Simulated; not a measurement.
# LaIr₂Si₂: density of states by element and shell

LaIr₂Si₂ in the tetragonal space group P4/nmm; a = 4.208 Å and c = 9.957 Å. Computed with LDA+U (a plane-wave cutoff of 420 eV and 8 × 8 × 4 k-points); the density of states was taken on 12 × 12 × 6 k-points. An effective U acts on La f (6 eV). Zero is the Fermi level.

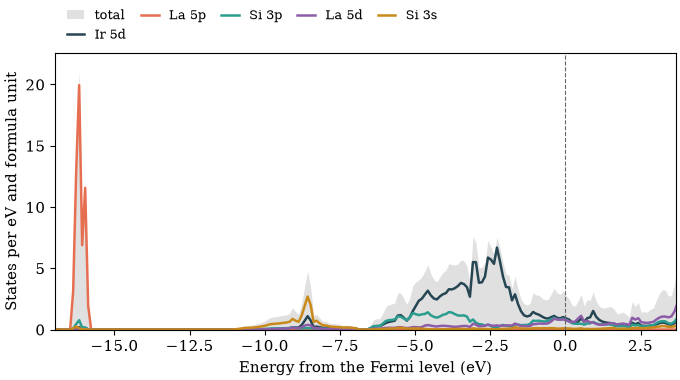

At the Fermi level lie 2.9 states per eV and formula unit, a mix of Ir 5d (32 %), La 5d (28 %) and Si 3p (28 %). Between −11.0 and −0.1 eV lie 8.0 filled Ir 5d states per atom, on average at −3.2 eV. The highest peak of filled states in the plot, at about −16.2 eV, is nearly all La 5p (94 %).

Spin–orbit coupling is left out; with Ir it would split and shift some states.

Cost of the run (SCF, states at listed k-points, bands and DOS, LDA+U, LaSi2Ir2, 10 atoms, k-mesh 8×8×4, cutoff 420 eV, dense mesh 12×12×6): 50 s of wall time on 4 threads of Intel Xeon Platinum 8488C (Sapphire Rapids), shared host.
